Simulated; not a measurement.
**Single-point calculation, with input and output: GaP**

GaP (P6₃mc, 4 atoms in the cell), computed with DFT PBE, scalar-relativistic, plane waves, PAW, PAW set soft_1, no spin polarisation.

The structure derives from a Materials Project entry. Figures and captions count atoms from 1; the log counts them from 0 in places.

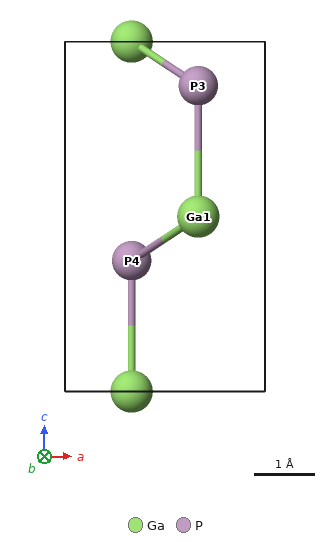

**Figure 1.** The structure (ball-and-stick view of the cell of the calculation, along the b axis; atoms are numbered from 1 in the order of the input). Near neighbours in the crystal (not all of them lie inside the picture): Ga has 4 P at 2.20 to 2.36 Å; P has 4 Ga at 2.20 to 2.36 Å.

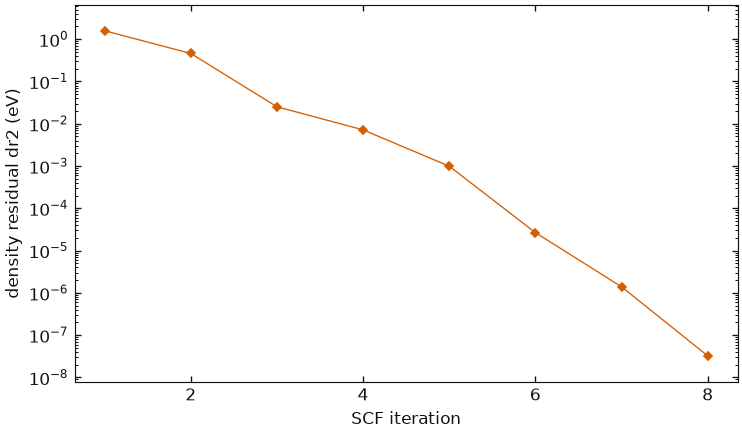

**Figure 2.** Convergence of the self-consistent field: density residual dr2 against the SCF iteration. The residual falls at every step.

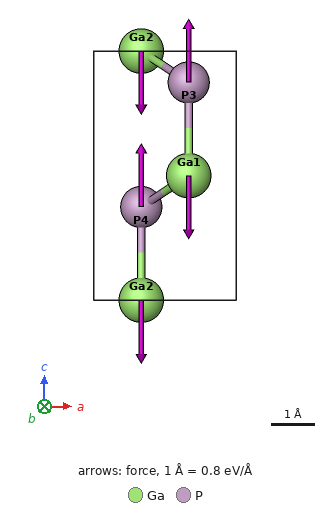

**Figure 3.** Forces on the atoms as pink arrows (ball-and-stick view of the cell of the calculation, along the b axis; atoms are numbered from 1 in the order of the input). The largest act on P3, P4 (1.21 eV/Å); Ga1, Ga2 (1.21 eV/Å). The geometry is not a stationary point of this energy.

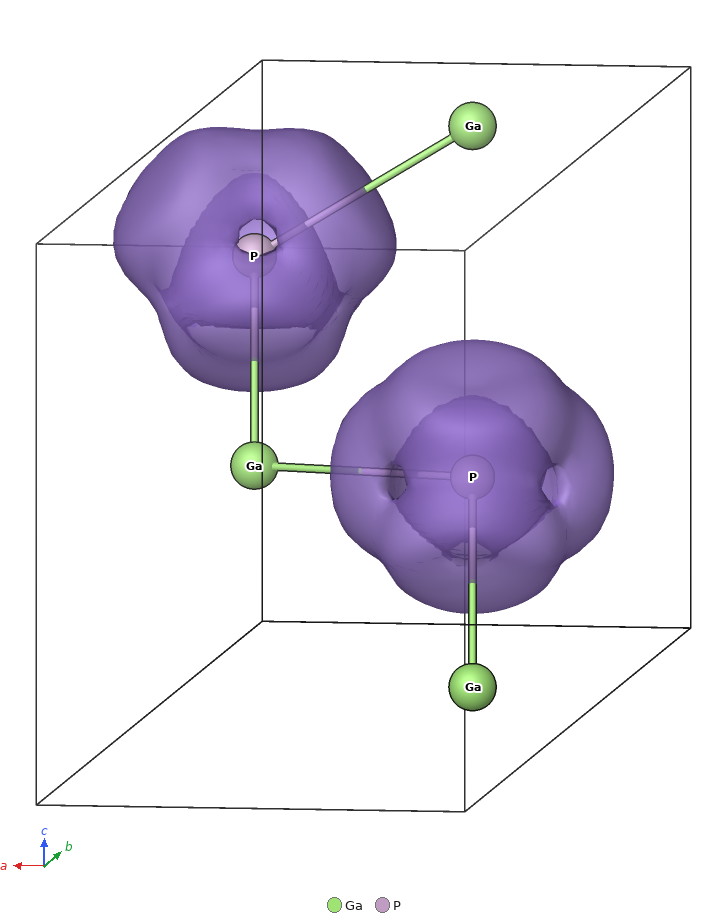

**Figure 4.** Isosurface of the electron localisation function at 0.7 (purple), seen at an oblique angle. Only the valence region is drawn (cores and ρ < 0.01 e/Å³ removed). Sticks mark near contacts. The outline is the cell set on symmetry axes. Values along the shortest contacts: Ga–P (2.20 Å): the ELF peaks at about 0.90 between the atoms (a shared electron pair). Ga–P (2.36 Å): the ELF is about 0.75 at the midpoint. The fields are those of the smooth PAW valence density.

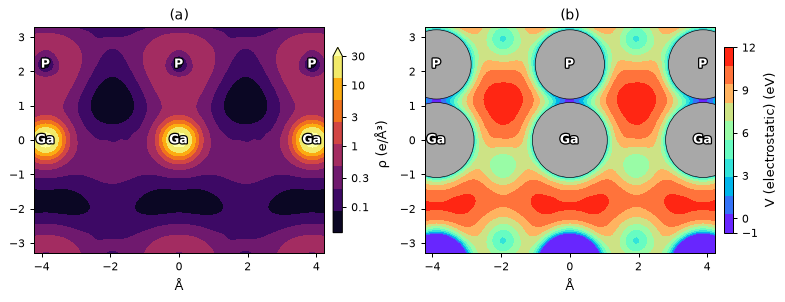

**Figure 5.** (a) valence charge density (pseudo); (b) electrostatic potential energy of an electron on the (010) plane of the conventional cell. Grey discs, where drawn, cover atomic cores. The section cuts through Ga and P sites. Ga–P (2.20 Å): ρ is about 0.7 e/Å³ halfway. Away from the nuclei the density in this plane falls to 0.04 e/Å³ at its lowest. Outside the cores the potential energy rises away from the atoms and is highest about 2.1 Å from the nearest atoms; outside the discs it spans about 12 eV, and its zero is arbitrary.

The input and output of the run follow.

The input:
```yaml
crystal:
  lattice:
    - [3.8814911334, 0.0, 0.0]
    - [-1.9407455667, 3.3614699261, 0.0]
    - [0.0, 0.0, 5.8827]
  atoms:
    - { symbol: Ga, position: [0.6666666667, 0.3333333333, 0.4999502684] }
    - { symbol: Ga, position: [0.3333333333, 0.6666666667, 0.9999502684] }
    - { symbol: P, position: [0.6666666667, 0.3333333333, 0.8740497316] }
    - { symbol: P, position: [0.3333333333, 0.6666666667, 0.3740497316] }
basis:
  ecutwfc: 420
kpoints:
  mp_grid: { grid: [9, 9, 4] }
hamiltonian:
  xc: pbe
  pseudopotentials: { kind: paw, paw: { folder: soft_1 } }
scf:
  occupations: { method: gaussian, width: 0.05 }
output:
  forces: true
  stress: true
  eigenvalues: true
  write_density: true
  write_potential: true
  elf: true
  volumetric_format: npy
```

Run as:
```bash
dft run input.yaml --threads 1 --pin off --max-ram 2048MiB --backend cpu --events-out ev --progress --plain --runs-dir out
```

Output:
```
Engine: dft, aarch64-unknown-linux-gnu
Pseudopotentials: kind: paw
Pseudopotential: Ga, paw, valence charge 13, recommended cutoff 420 eV (normal), [file]
Pseudopotential: P, paw, valence charge 5, recommended cutoff 420 eV (normal), [file]
Functional definition: PBE
  parameter kappa = 0.804
  parameter beta = 0.06672455060314922
  exchange = pbe_x(kappa = kappa, mu = beta*pi^2/3)
  correlation = pbe_c(beta = beta)
Crystal: 4 atoms, lattice volume = 76.755 Å³
Basis set: ecut = 420 eV, 1519 PW (Γ), exchange–correlation on 54×54×80 points (8 copies of the dense FFT grid, shifted against one another)
Bands: 22, of which v1, the nominal top of the filled ones, is band 18 counted from 1 (17 counted from 0)
Symmetry: 12 space group operations
Space group: P63mc (ITA 186), of the structure as read, at distance tolerance 4.2e-5 Å
k-points: 36 of 324 (time reversal used)
Non-local potential: Ga, projectors of the file, l = 0: 2, l = 1: 2, l = 2: 3, l = 3: 1
Non-local potential: P, projectors of the file, l = 0: 2, l = 1: 2, l = 2: 1
PAW form: soft (Blöchl's): semilocal exchange-correlation on the pseudo side does not see the compensation charge
PAW one-centre angular grid: Ga, 590 points (default); XC on 64 Gauss nodes
PAW one-centre angular grid: P, 110 points (default); XC on 64 Gauss nodes
Initial density: superposition of atomic densities (chi_scale 0.1, normalization cell, long waves kept (reshape's long-wave potential 0.00 eV rms))
Initial wavefunctions: pseudopotential atomic-orbital guess
Functional: x = pbe(κ = 0.804, μ = 0.2195149727645171), c = pbe(β = 0.06672455060314922)
SCF iter   1: F=—  HF=-9079.035943 eV  |F-HF|=—  |Δ(HF+E_count)|=         —  Δρ=4.90e-2  dr2=1.58e0  ethr=3.10e-3  ⟨swp⟩=6.8  Hψ=4194  notcnv=0
preconditioner: auto → Resta (q_TF=auto, 2.405 Å⁻¹)  ε∞=4.3  [insulator: Δε(μ)=1.034 eV  Ē_g=13.910 eV  σ=0.050 eV  W_gap=1.00  n_scr=22 (ndim 8)  ℏωp=25.4 eV  f_vac=0.000  D(μ)=0.00/eV (n_scr^D=0)  ε∞_Penn≈4.3]
SCF iter   2: F=—  HF=-9078.733009 eV  |F-HF|=—  |Δ(HF+E_count)|=   3.03e-1  Δρ=2.79e-2  dr2=4.59e-1  ethr=3.10e-3  ⟨swp⟩=2.5  Hψ=1343  notcnv=0
SCF iter   3: F=—  HF=-9078.673256 eV  |F-HF|=—  |Δ(HF+E_count)|=   5.98e-2  Δρ=5.59e-3  dr2=2.52e-2  ethr=1.27e-3  ⟨swp⟩=3.0  Hψ=1585  notcnv=0
SCF iter   4: F=—  HF=-9078.659796 eV  |F-HF|=—  |Δ(HF+E_count)|=   1.35e-2  Δρ=2.48e-3  dr2=7.15e-3  ethr=7.00e-5  ⟨swp⟩=2.0  Hψ=1585  notcnv=0
SCF iter   5: F=—  HF=-9078.660488 eV  |F-HF|=—  |Δ(HF+E_count)|=   6.92e-4  Δρ=1.00e-3  dr2=9.90e-4  ethr=1.99e-5  ⟨swp⟩=2.0  Hψ=1559  notcnv=0
SCF iter   6: F=—  HF=-9078.661834 eV  |F-HF|=—  |Δ(HF+E_count)|=   1.35e-3  Δρ=1.51e-4  dr2=2.66e-5  ethr=2.75e-6  ⟨swp⟩=2.7  Hψ=1345  notcnv=0
SCF iter   7: F=—  HF=-9078.661905 eV  |F-HF|=—  |Δ(HF+E_count)|=   7.19e-5  Δρ=4.28e-5  dr2=1.39e-6  ethr=7.38e-8  ⟨swp⟩=2.3  Hψ=1278  notcnv=0
SCF iter   8: F=-9078.661910 eV  HF=-9078.661910 eV  |F-HF|=5.79e-8  |Δ(HF+E_count)|=   4.71e-6  Δρ=6.55e-6  dr2=3.24e-8  ethr=2.78e-10  ⟨swp⟩=10.9  Hψ=7174  notcnv=0
SCF 1 converged in 8 iterations: F = -9078.661910 eV  dr2 = 3.24e-8
  greatest PAW one-centre occupation: 0.994 electrons in one spin orbital (limit 2), on the Ga atom at site 1 (counted from 0), in its partial waves of l = 2
SCF converged after 8 iterations
Free energy (F): -9078.661910 eV
Harris-Foulkes:  -9078.661910 eV  (|F-HF|=5.79e-8)
Internal energy: -9078.661910 eV  (E = F + TS)
E sigma→0 (E₀):  -9078.661910 eV
Fermi energy:    8.173537 eV
--- Per-component energies (eV) ---
  E_band       = -97.325389
  E_kinetic    = 365.845027
  E_local      = -3295.625152  (includes V_loc(G=0)·N_el)
  E_nonlocal   = -119.621822
  E_hartree    = 2010.078834
  E_xc         = -274.672550
  E_vxc        = -236.936871  (∫ρ·V_xc dr)
  E_paw        = -5100.362802  (= ΣΔE_a)
  E_vpaw       = -831.143146  (= ΣTr[D̂ρ^β])
  E_aug_tail   = -0.000418  (compensation charges beyond the density's cutoff)
  E_ewald      = -2664.303028
  E_smearing   = -0.000000  (= −TS)
  E_closure    = 0.000000  (closes the sum)
  Σ components = -9078.661910   (vs F -9078.661910, Δ=0.00e0)
--- Forces (eV/Å), atoms counted from 1 ---
  atom   1  Ga     0.00000000     0.00000000    -1.20923392
  atom   2  Ga     0.00000000    -0.00000000    -1.20923392
  atom   3  P     -0.00000000    -0.00000000     1.20926018
  atom   4  P      0.00000000     0.00000000     1.20926018
  max |Σ_I F_I| component: 5.25e-5 eV/Å
--- Stress (GPa, compression-positive) ---
        1.835995       0.000000      -0.000000
        0.000000       1.835995       0.000000
       -0.000000       0.000000      23.493181
  P = ⅓ Tr σ = 9.0551 GPa (90.551 kbar)
--- Band table (eV; the first three rows and the last of 36) ---
  k-point 0: bands = ["-7.0455", "-6.9275", "-6.8703", "-6.8703", "-6.8453", "-6.8453", "-6.7893", "-6.7893", "-6.7577", "-6.7577", "-5.1675", "-2.4063", "0.7145", "6.0988", "6.0988", "7.7762", "7.8207", "7.8207", "8.5240", "10.1882", "11.0856", "11.0856"]
  k-point 1: bands = ["-7.0284", "-6.9450", "-6.8683", "-6.8683", "-6.8506", "-6.8506", "-6.7831", "-6.7831", "-6.7608", "-6.7608", "-4.9224", "-3.1522", "1.8530", "6.2938", "6.2938", "6.3292", "7.4843", "7.4843", "8.8003", "10.5959", "11.3224", "11.3224"]
  k-point 2: bands = ["-6.9869", "-6.9869", "-6.8610", "-6.8610", "-6.8610", "-6.8610", "-6.7705", "-6.7705", "-6.7705", "-6.7705", "-4.2108", "-4.2108", "4.0224", "4.0224", "6.8246", "6.8246", "6.8246", "6.8246", "9.6210", "9.6210", "11.9805", "11.9805"]
  k-point 35: bands = ["-7.0134", "-7.0134", "-6.8513", "-6.8513", "-6.8320", "-6.8320", "-6.7795", "-6.7795", "-6.7761", "-6.7761", "-2.2839", "-2.2839", "0.8764", "0.8764", "3.7016", "3.7016", "6.3116", "6.3116", "10.9026", "10.9026", "13.1393", "13.1393"]
```

Summary:

```csv
quantity,value
outcome,converged
space group (tolerance 0.01 Å),P6₃mc (186)
electrons treated,36
free energy,−9078.6619 eV
Fermi energy,8.174 eV
gap on the k-point mesh,0.70 eV
pressure,9.06 GPa
largest force (length of the vector),1.209 eV/Å
hardware,"1 thread of Arm Neoverse N1, 98 GiB of memory available, shared host"
wall time,18 s
peak memory,0.35 GiB
```
